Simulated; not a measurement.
**LiF (Fm-3m): I_F, q = −1**

One charge state (−1) of a substitutional impurity in LiF (Fm-3m), run in a cell of 54 host atoms with 1 F taken out and 1 I put in.

Method: plane-wave PAW DFT, PBEsol and HSE06; relaxation and single points of a defect supercell at fixed charge in a uniform background.

### Step 1. The starting structure

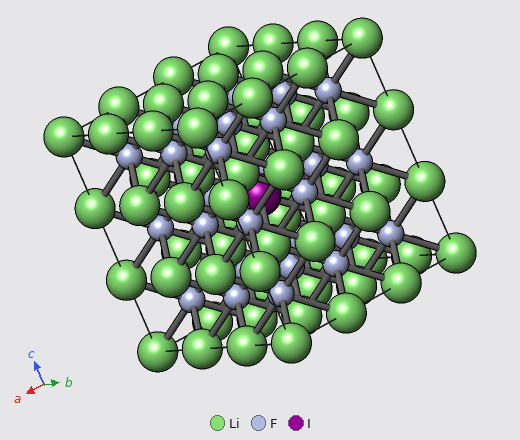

The cell as given, slightly off an axis (lithium green, fluorine light blue, iodine purple). Bonds to atoms that aren't drawn are left out. Some periodic images of atoms are drawn too.

The cell holds 54 atoms: 27 Li, 26 F and 1 I. Cell: a = 8.499 Å, b = 8.499 Å, c = 8.499 Å, α = 60.0°, β = 60.0°, γ = 60.0°. It derives from LiF (space group Fm-3m). Nearest the centre at fractional (0.500, 0.500, 0.500): I28 at 0.00 Å, Li29 at 2.00 Å, Li35 at 2.00 Å, Li51 at 2.00 Å, Li47 at 2.00 Å, Li45 at 2.00 Å, Li33 at 2.00 Å, F12 at 2.83 Å. The cell carries charge −1.

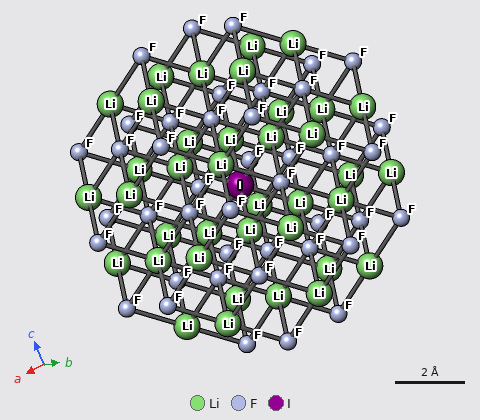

The atoms within 5 Å of the centre.

Structure file:

```xyz
54
Lattice="0.0000 6.0099 6.0099 6.0099 0.0000 6.0099 6.0099 6.0099 0.0000" Properties=species:S:1:pos:R:3 pbc="T T T"
Li    0.0000    0.0000    0.0000
F     2.0033    2.0033    2.0033
Li    2.0033    2.0033    0.0000
F     4.0066    4.0066    2.0033
Li    4.0066    4.0066    0.0000
F     6.0099    6.0099    2.0033
Li    2.0033    0.0000    2.0033
F     4.0066    2.0033    4.0066
Li    4.0066    2.0033    2.0033
F     6.0099    4.0066    4.0066
Li    6.0099    4.0066    2.0033
F     8.0132    6.0099    4.0066
Li    4.0066    0.0000    4.0066
F     6.0099    2.0033    6.0099
Li    6.0099    2.0033    4.0066
F     8.0132    4.0066    6.0099
Li    8.0132    4.0066    4.0066
F    10.0165    6.0099    6.0099
Li    0.0000    2.0033    2.0033
F     2.0033    4.0066    4.0066
Li    2.0033    4.0066    2.0033
F     4.0066    6.0099    4.0066
Li    4.0066    6.0099    2.0033
F     6.0099    8.0132    4.0066
Li    2.0033    2.0033    4.0066
F     4.0066    4.0066    6.0099
Li    4.0066    4.0066    4.0066
I     6.0099    6.0099    6.0099
Li    6.0099    6.0099    4.0066
F     8.0132    8.0132    6.0099
Li    4.0066    2.0033    6.0099
F     6.0099    4.0066    8.0132
Li    6.0099    4.0066    6.0099
F     8.0132    6.0099    8.0132
Li    8.0132    6.0099    6.0099
F    10.0165    8.0132    8.0132
Li    0.0000    4.0066    4.0066
F     2.0033    6.0099    6.0099
Li    2.0033    6.0099    4.0066
F     4.0066    8.0132    6.0099
Li    4.0066    8.0132    4.0066
F     6.0099   10.0165    6.0099
Li    2.0033    4.0066    6.0099
F     4.0066    6.0099    8.0132
Li    4.0066    6.0099    6.0099
F     6.0099    8.0132    8.0132
Li    6.0099    8.0132    6.0099
F     8.0132   10.0165    8.0132
Li    4.0066    4.0066    8.0132
F     6.0099    6.0099   10.0165
Li    6.0099    6.0099    8.0132
F     8.0132    8.0132   10.0165
Li    8.0132    8.0132    8.0132
F    10.0165   10.0165   10.0165
```

Screening for the image-charge correction: ε∞ = 2.09, ε0 = 9.46, from a response run on this crystal (DFPT, PBEsol) at that run's own cell.

The cell's shortest repeat is 8.5 Å.

Spin is on, and the cell's moment is fixed at 1 μB.

### Step 2. Geometry, PBEsol

Random displacements of about 0.05 Å break the site symmetry at the start, so that the relaxation can reach a distorted minimum if there is one. Forces are taken at one point at (¼, ¼, ¼). The cell holds 1 electron more than the neutral one, with a uniform background that keeps it neutral on the whole. The electron count is odd, so at least one spin is unpaired; this run locks the moment at 1 μB.

File qm1_M1.relax/input.yaml:

```yaml
crystal:
  lattice:
    - [0.0, 2.00329385, 2.00329385]
    - [2.00329385, 0.0, 2.00329385]
    - [2.00329385, 2.00329385, 0.0]
  atoms:
    - { symbol: Li, position: [0.0, 0.0, 0.0] }
    - { symbol: F, position: [0.5, 0.5, 0.5] }
  supercell: [3, 3, 3]
  defects: [{ substitution: { at: 27, symbol: I } }]
total_charge: -1
basis:
  ecutwfc: 420
  xc_grid: 2
hamiltonian:
  xc: pbesol
  pseudopotentials: { kind: paw, paw: { folder: soft_1 }, xc_functional: pbe }
kpoints:
  mp_grid: { grid: [1, 1, 1], shift: [0.25, 0.25, 0.25] }
magnetization:
  spin_polarized: true
  initial_magnetization: 1
  spin_locking: { lock_magnetization: hard }
scf:
  occupations: { method: fixed }
  max_iter: 100
output:
  forces: true
  charged_corrections:
    epsilon: 2.09
    static_epsilon: 9.46
    defect_position: [0.5, 0.5, 0.5]
relax:
  f_tol: 0.02
  max_steps: 60
  random_displacement: { amplitude: 0.05, seed: 5047 }
checkpoint:
  write: "../qm1_M1.relax.run"
  compress: false
  write_wavefunctions: true
  write_every: 100000
```

On the command line:

```console
> dft run input.yaml --threads 8 --pin off --max-ram 18841MiB --backend cpu --events-out ev --progress --plain --runs-dir out
```

Numbers of over 12 decimals in the logs are rounded to 6 here.

Log:

```text
[... repeated set-up lines and file paths are left out, and long positions are rounded to six places ...]
Engine: dft, aarch64-unknown-linux-gnu
Pseudopotentials: kind: paw
Pseudopotential: Li, paw, valence charge 3, recommended cutoff 420 eV (normal), soft_1/Li.paw
Pseudopotential: F, paw, valence charge 7, recommended cutoff 420 eV (normal), soft_1/F.paw
Pseudopotential: I, paw, valence charge 17, recommended cutoff 420 eV (normal), soft_1/I.paw
Functional definition: PBEsol
  exchange = pbesol_x
  correlation = pbesol_c
Crystal: 54 atoms, lattice volume = 434.138 Å³
Basis set: ecut = 420 eV, 8441 PW (Γ), exchange–correlation on 120×120×120 points (8 copies of the dense FFT grid, shifted against one another)
Bands: 195, of which v1, the nominal top of the filled ones, is band 141 counted from 1 (140 counted from 0)
Symmetry: 1 space group operations
k-points: 1
Non-local potential: Li, projectors of the file, l = 0: 3, l = 1: 2, l = 2: 1
Non-local potential: F, projectors of the file, l = 0: 2, l = 1: 2, l = 2: 1
Non-local potential: I, projectors of the file, l = 0: 2, l = 1: 2, l = 2: 2, l = 3: 1
PAW form: soft (Blöchl's): semilocal exchange-correlation on the pseudo side does not see the compensation charge
PAW frozen core: F, regenerated for the run's functional, and the local potential with it (the file was generated under x = pbe(κ = 0.804, μ = 0.219515), c = pbe(β = 0.066725))
PAW frozen core: I, regenerated for the run's functional, and the local potential with it (the file was generated under x = pbe(κ = 0.804, μ = 0.219515), c = pbe(β = 0.066725))
PAW one-centre angular grid: Li, 110 points (default); XC on 64 Gauss nodes
PAW one-centre angular grid: F, 110 points (default); XC on 64 Gauss nodes
PAW one-centre angular grid: I, 590 points (default); XC on 64 Gauss nodes
Initial density: superposition of atomic densities (chi_scale 0.1, normalization cell, long waves kept (reshape's long-wave potential 0.97 eV rms))
Starting moments: Σ|m| = 1 μB on 54 of 54 sites
Initial wavefunctions: pseudopotential atomic-orbital guess
Functional: x = pbesol(κ = 0.804, μ = 0.123457), c = pbesol(β = 0.046)
SCF iter   1: F=—  HF=-33803.331346 eV  |F-HF|=—  |Δ(HF+E_count)|=         —  Δρ=4.83e-2 (↑4.83e-2 ↓4.81e-2)  dr2=5.98e1  dr2_m=1.07e-1  M=1.000 μB ∫|m|=1.036 μB  β_m=0.30  ethr=3.10e-3  ⟨swp⟩=6.0  Hψ=1342  notcnv=0  defer=104
preconditioner: auto → Resta (q_TF=auto, 2.537 Å⁻¹)  ε∞=3.6  [insulator: Δε(μ)=0.116 eV  Ē_g=14.170 eV  n_scr=112 (ndim 8)  ℏωp=22.8 eV  f_vac=0.000  ε∞_Penn≈3.6]
spin=Collinear: Resta preconditioning applied to the charge; magnetization (m = ρ↑ − ρ↓) channel mixes plain (no charge-response kernel on spin).
SCF iter   2: F=—  HF=-33792.487900 eV  |F-HF|=—  |Δ(HF+E_count)|=    1.08e1  Δρ=2.65e-2 (↑2.60e-2 ↓2.65e-2)  dr2=2.38e1  dr2_m=4.37e-2  M=1.000 μB ∫|m|=1.032 μB  β_m=0.49  ethr=3.10e-3  ⟨swp⟩=4.5  Hψ=718  notcnv=0  defer=101
SCF iter   3: F=—  HF=-33786.693672 eV  |F-HF|=—  |Δ(HF+E_count)|=    5.79e0  Δρ=9.24e-3 (↑9.24e-3 ↓9.24e-3)  dr2=1.54e0  dr2_m=4.80e-2  M=1.000 μB ∫|m|=1.057 μB  β_m=0.55  ethr=3.10e-3  ⟨swp⟩=4.0  Hψ=865  notcnv=0  defer=102
SCF iter   4: F=—  HF=-33786.371928 eV  |F-HF|=—  |Δ(HF+E_count)|=   3.22e-1  Δρ=3.38e-3 (↑3.14e-3 ↓3.38e-3)  dr2=1.69e-1  dr2_m=6.91e-3  M=1.000 μB ∫|m|=1.040 μB  β_m=0.64  ethr=5.46e-4  ⟨swp⟩=2.5  Hψ=584  notcnv=0  defer=103
SCF iter   5: F=—  HF=-33786.370753 eV  |F-HF|=—  |Δ(HF+E_count)|=   1.18e-3  Δρ=1.27e-3 (↑1.18e-3 ↓1.27e-3)  dr2=1.79e-2  dr2_m=3.62e-4  M=1.000 μB ∫|m|=1.031 μB  β_m=0.67  ethr=6.02e-5  ⟨swp⟩=3.5  Hψ=637  notcnv=0  defer=105
SCF iter   6: F=—  HF=-33786.373348 eV  |F-HF|=—  |Δ(HF+E_count)|=   2.59e-3  Δρ=5.13e-4 (↑5.13e-4 ↓4.73e-4)  dr2=2.85e-3  dr2_m=5.87e-5  M=1.000 μB ∫|m|=1.031 μB  β_m=0.74  ethr=6.37e-6  ⟨swp⟩=2.5  Hψ=523  notcnv=0  defer=105
SCF iter   7: F=—  HF=-33786.374214 eV  |F-HF|=—  |Δ(HF+E_count)|=   8.66e-4  Δρ=6.55e-5 (↑6.33e-5 ↓6.55e-5)  dr2=7.25e-5  dr2_m=1.81e-6  M=1.000 μB ∫|m|=1.031 μB  β_m=0.87  ethr=1.01e-6  ⟨swp⟩=2.0  Hψ=471  notcnv=0  defer=105
SCF iter   8: F=—  HF=-33786.374252 eV  |F-HF|=—  |Δ(HF+E_count)|=   3.81e-5  Δρ=4.21e-5 (↑4.01e-5 ↓4.21e-5)  dr2=1.68e-5  dr2_m=1.09e-7  M=1.000 μB ∫|m|=1.031 μB  β_m=0.80  ethr=3.56e-9  ⟨swp⟩=4.0  Hψ=1125  notcnv=0
SCF iter   9: F=-33786.374248 eV  HF=-33786.374250 eV  |F-HF|=1.70e-6  |Δ(HF+E_count)|=   2.56e-6  Δρ=1.49e-5 (↑1.49e-5 ↓1.45e-5)  dr2=2.41e-6  dr2_m=1.79e-8  M=1.000 μB ∫|m|=1.031 μB  ethr=3.56e-9  ⟨swp⟩=3.0  Hψ=902  notcnv=0
SCF 1 converged in 9 iterations: F = -33786.374248 eV  dr2 = 2.41e-6
  greatest PAW one-centre occupation: 1.000 electrons in one spin orbital (limit 2), on the Li atom at site 44 (counted from 0), in its partial waves of l = 0
relax step   1: F+E_penalty+E_count = -33786.37424794 eV  Δ(F+E_penalty+E_count) = +0.000e0 eV  max|allowed force component| = 6.623e0 eV/Å  Δτ_max = 0.0000 Å  (9 SCF iters, dr2 threshold 1.00e-5 eV, accepted)
[... the SCF cycles and remarks between the steps are left out from here to the last step ...]
relax step   2: F+E_penalty+E_count = -33790.28191385 eV  Δ(F+E_penalty+E_count) = -3.908e0 eV  max|allowed force component| = 2.670e0 eV/Å  Δτ_max = 0.1884 Å  (6 SCF iters, dr2 threshold 1.00e-4 eV, accepted)
relax step   3: F+E_penalty+E_count = -33791.58254794 eV  Δ(F+E_penalty+E_count) = -1.301e0 eV  max|allowed force component| = 1.339e-1 eV/Å  Δτ_max = 0.1985 Å  (6 SCF iters, dr2 threshold 1.00e-4 eV, accepted)
relax step   4: F+E_penalty+E_count = -33791.62549005 eV  Δ(F+E_penalty+E_count) = -4.294e-2 eV  max|allowed force component| = 4.972e-2 eV/Å  Δτ_max = 0.1942 Å  (7 SCF iters, dr2 threshold 1.12e-6 eV, accepted)
relax step   5: F+E_penalty+E_count = -33791.62731689 eV  Δ(F+E_penalty+E_count) = -1.827e-3 eV  max|allowed force component| = 4.244e-2 eV/Å  Δτ_max = 0.0303 Å  (6 SCF iters, accepted)
SCF iter   1: F=—  HF=-33791.626112 eV  |F-HF|=—  |Δ(HF+E_count)|=         —  Δρ=9.44e-4 (↑8.69e-4 ↓9.44e-4)  dr2=5.01e-3  dr2_m=2.34e-5  M=1.000 μB ∫|m|=1.030 μB  β_m=0.30  ethr=1.81e-5  ⟨swp⟩=6.0  Hψ=740  notcnv=0  defer=105
SCF iter   2: F=—  HF=-33791.627282 eV  |F-HF|=—  |Δ(HF+E_count)|=   1.17e-3  Δρ=6.80e-4 (↑6.24e-4 ↓6.80e-4)  dr2=2.70e-3  dr2_m=1.25e-5  M=1.000 μB ∫|m|=1.030 μB  β_m=0.65  ethr=1.78e-6  ⟨swp⟩=1.0  Hψ=406  notcnv=0  defer=105
SCF iter   3: F=—  HF=-33791.628613 eV  |F-HF|=—  |Δ(HF+E_count)|=   1.33e-3  Δρ=5.94e-5 (↑5.94e-5 ↓5.91e-5)  dr2=4.07e-5  dr2_m=2.54e-7  M=1.000 μB ∫|m|=1.030 μB  β_m=0.61  ethr=9.62e-7  ⟨swp⟩=2.0  Hψ=580  notcnv=0  defer=105
SCF iter   4: F=—  HF=-33791.629155 eV  |F-HF|=—  |Δ(HF+E_count)|=   5.42e-4  Δρ=2.58e-5 (↑2.55e-5 ↓2.58e-5)  dr2=6.54e-6  dr2_m=6.32e-8  M=1.000 μB ∫|m|=1.030 μB  β_m=0.80  ethr=1.45e-8  ⟨swp⟩=2.0  Hψ=491  notcnv=0  defer=105
SCF iter   5: F=—  HF=-33791.629159 eV  |F-HF|=—  |Δ(HF+E_count)|=   3.50e-6  Δρ=5.26e-6 (↑4.91e-6 ↓5.26e-6)  dr2=3.63e-7  dr2_m=3.06e-9  M=1.000 μB ∫|m|=1.030 μB  β_m=0.88  ethr=2.33e-9  ⟨swp⟩=2.0  Hψ=575  notcnv=0  defer=105
SCF iter   6: F=-33791.629159 eV  HF=-33791.629159 eV  |F-HF|=1.25e-9  |Δ(HF+E_count)|=   2.03e-7  Δρ=1.35e-6 (↑1.35e-6 ↓1.34e-6)  dr2=2.12e-8  dr2_m=1.98e-10  M=1.000 μB ∫|m|=1.030 μB  ethr=3.56e-11  ⟨swp⟩=4.0  Hψ=966  notcnv=0
SCF 6 converged in 6 iterations: F = -33791.629159 eV  dr2 = 2.12e-8
relax step   6: F+E_penalty+E_count = -33791.62915906 eV  Δ(F+E_penalty+E_count) = -1.842e-3 eV  max|allowed force component| = 6.681e-3 eV/Å  Δτ_max = 0.0241 Å  (6 SCF iters, accepted)
NSCF: frozen V_eff on 1 k-points
the band table was solved once a step of the walk had ended and its energy, with any forces and stress, was formed, with the checks that follow a solve (1895 applications of the Hamiltonian). They found nothing against the state; [...]
SCF converged after 6 iterations
Stability checked in part: among states of this total moment the steps that led to this state did not find it unstable. No probe was made; neither looks for a lower state of another moment (fixed_total_moment; see scf.lower_state_search)
Magnetization: 1.0000 μB (141.0000 up, 140.0000 down)
Absolute magnetization: 1.0333 μB (∫|ρ↑−ρ↓|, with the PAW one-centre terms)
Spin contamination: 0.0005 ħ² per cell (⟨S²⟩ above its minimum at these occupations)
Per-site moments (μB) at R_I (Å): [(0.00511596, 0.794413), (0.0037248, 0.817080), (0.00589007, 0.786395), [... 51 left out ...]
Free energy (F): -33791.629159 eV
Harris-Foulkes:  -33791.629159 eV  (|F-HF|=1.25e-9)
Internal energy: -33791.629159 eV  (E = F + TS)
E sigma→0 (E₀):  -33791.629159 eV
Fermi energy:    11.126518 (↑ 11.126518, ↓ 4.374223) eV
--- Per-component energies (eV) ---
  E_band       = -3278.654462
  E_kinetic    = 5832.413742
  E_local      = -18387.904758  (includes V_loc(G=0)·N_el)
  E_nonlocal   = 1882.223334
  E_hartree    = 6553.835358
  E_xc         = -2366.890616
  E_vxc        = -3031.135060  (∫ρ·V_xc dr)
  E_paw        = -10478.618660  (= ΣΔE_a)
  E_vpaw       = -2681.948173  (= ΣTr[D̂ρ^β])
  E_aug_tail   = 0.023070  (compensation charges beyond the density's cutoff)
  E_ewald      = -16828.226273
  E_core_change = 1.515645  (= ΣΔE_core)
  E_smearing   = -0.000000  (= −TS)
  E_closure    = -0.000000  (closes the sum)
  E_deformation_potential = -16.635215  (in the stress; not in F)
  Σ components = -33791.629159   (vs F -33791.629159, Δ=0.00e0)
--- Forces (eV/Å), atoms counted from 1 ---
  atom   1  Li     0.00018269     0.00004198    -0.00024830
  atom   2  F     -0.00246071    -0.00050172    -0.00059878
  [... 7 atoms left out ...]
  atom  10  F     -0.00004024    -0.00638094     0.00583842
  [... 13 atoms left out ...]
  atom  24  F      0.00128037     0.00286983     0.00248908
  [... 3 atoms left out ...]
  atom  28  I      0.00068000     0.00002868     0.00007205
  atom  29  Li     0.00093619     0.00193087     0.00109844
  [... 2 atoms left out ...]
  atom  32  F     -0.00128127    -0.00295371    -0.00225773
  atom  33  Li    -0.00082231     0.00523865    -0.00130127
  [... 1 atom left out ...]
  atom  35  Li    -0.00434596    -0.00058483     0.00036256
  [... 9 atoms left out ...]
  atom  45  Li     0.00356982     0.00087559    -0.00092685
  [... 1 atom left out ...]
  atom  47  Li     0.00051049    -0.00557629     0.00100275
  [... 3 atoms left out ...]
  atom  51  Li    -0.00104115    -0.00156769    -0.00013046
  [... 3 atoms left out ...]
  max |Σ_I F_I| component: 3.92e-6 eV/Å
--- Charged-cell corrections in eV (Makov–Payne, q = -1.000 e, ε = 9.460) ---
  F (periodic)     = -33791.629159  (uncorrected; the corrections below are reported, never added to it)
  E_corr1          = +0.290309  (monopole, q²α_M/2εL)
  F Makov-Payne    = -33791.338850  (F + E_corr1; no measured alignment; for a localised charge, not one spread in a band: unchecked)
  no potential alignment in this run, which stands beside a crystal: run the host's input off dft write-host-input, and read the two finished runs by dft place-levels (neither reads a slab, a wire or a sheet, whose cell leaves a vacuum)
--- Band table (eV) ---
  k-point 0 ↑: bands = ["-38.5475", "-38.5462", "-38.5315", "-38.5241", [... 187 left out ...] "19.0764", "19.1235", "19.2872", "19.3954"]
  k-point 0 ↓: bands = ["-38.5339", "-38.5323", "-38.5167", "-38.5096", [... 187 left out ...] "19.2127", "19.2404", "19.3976", "19.4962"]
--- Relaxed structure (6 steps of the walk, 6 accepted, 0 SCFs on fresh bases) ---
  F+E_penalty+E_count = -33791.62915906 eV   max|allowed force component| = 6.681e-3 eV/Å
  atoms:
    - { symbol: Li, position: [9.005449131532825e-5, -0.000224, 0.000290] }
    - { symbol: F, position: [0.166471, 0.167509, 0.165622] }
    [... 7 atoms left out ...]
    - { symbol: F, position: [0.153542, 0.495162, 0.503676] }
    [... 13 atoms left out ...]
    - { symbol: F, position: [0.506372, 0.150971, 0.845835] }
    [... 3 atoms left out ...]
    - { symbol: I, position: [0.500080, 0.499629, 0.500248] }
    - { symbol: Li, position: [0.304708, 0.304318, 0.673428] }
    [... 2 atoms left out ...]
    - { symbol: F, position: [0.493878, 0.848605, 0.154769] }
    - { symbol: Li, position: [0.304949, 0.715666, 0.304429] }
    [... 1 atom left out ...]
    - { symbol: Li, position: [0.305090, 0.674924, 0.715950] }
    [... 9 atoms left out ...]
    - { symbol: Li, position: [0.695269, 0.325171, 0.283882] }
    [... 1 atom left out ...]
    - { symbol: Li, position: [0.695218, 0.284230, 0.696088] }
    [... 3 atoms left out ...]
    - { symbol: Li, position: [0.695162, 0.695358, 0.326895] }
    [... 3 atoms left out ...]
```

Run time: 28 s. Hardware: 8 threads of Arm Neoverse V1, shared host; peak memory 1.3 GiB.

The steps of the relaxation:

| step | energy less that of the first step (eV) | largest force component (eV/Å) |
| --- | --- | --- |
| 1 | 0.0000 | 6.6228 |
| 2 | -3.9077 | 2.6699 |
| 3 | -5.2083 | 0.1339 |
| 4 | -5.2512 | 0.0497 |
| 5 | -5.2531 | 0.0424 |
| 6 | -5.2549 | 0.0067 |

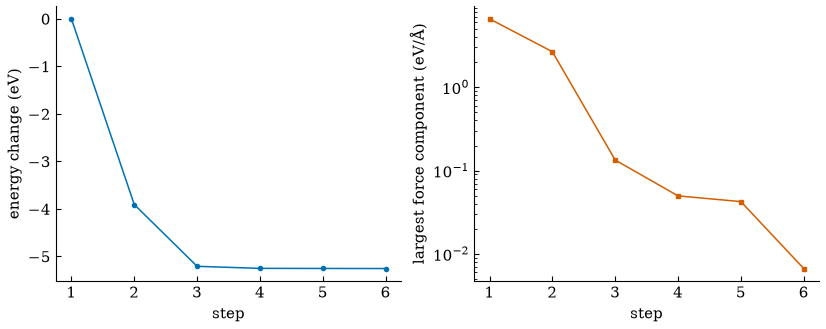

Energy and largest force along the relaxation.

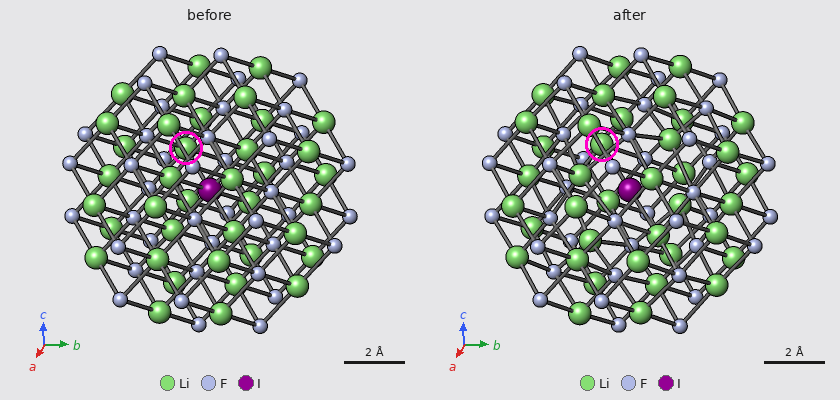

Before and after: the atoms that start within 5 Å of the centre. Li29, which moves most, is ringed if it is among them.

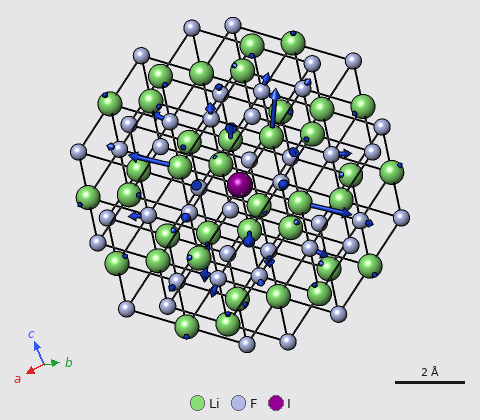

Displacements in the relaxation from the typed sites near the centre, exaggerated; the longest in the cell stands for 0.39 Å.

The atoms that moved most (Å, from the sites as typed, ahead of the random displacement):

```csv
atom,dx,dy,dz,length
Li29,-0.134,-0.133,-0.346,0.394
Li51,0.133,0.131,0.344,0.392
Li45,-0.347,-0.127,0.123,0.389
Li33,0.120,-0.346,0.124,0.387
Li47,-0.119,0.347,-0.123,0.386
Li35,0.345,0.125,-0.120,0.386
F24,-0.020,0.112,-0.055,0.126
F32,0.020,-0.110,0.056,0.125
```

The largest force component ends at 0.0067 eV/Å, within the tolerance of 0.02 eV/Å. The energy fell by 5.25 eV, counted from the randomly displaced start.

Neighbours of I28 at the end:

```
atom  distance (Å)
Li29         2.356
Li45         2.356
Li47         2.356
Li33         2.356
Li35         2.356
Li51         2.356
 F40         2.949
 F12         2.949
 F44         2.950
 F10         2.950
 F16         2.950
 F46         2.950
 F22         2.950
 F26         2.950
 F24         2.951
 F30         2.951
```

(Continued in part 2 of 3.)

[Logs are printed without paths, hosts, clocks, repeated set-up lines and the standing remarks that a program may print on its own settings, such as how far it seeks lower states.]

[Hosts, paths, dates, database ids (printed as entryN), source tags and the programs' standing remarks are cut or masked in the printed files.]

[A defect's name tells the site on which it was built; relaxed atoms can leave that site.]

[For some hosts the program warned that the k-mesh of the response run may be too coarse for force constants and the static dielectric constant; such warnings are not shown here.]
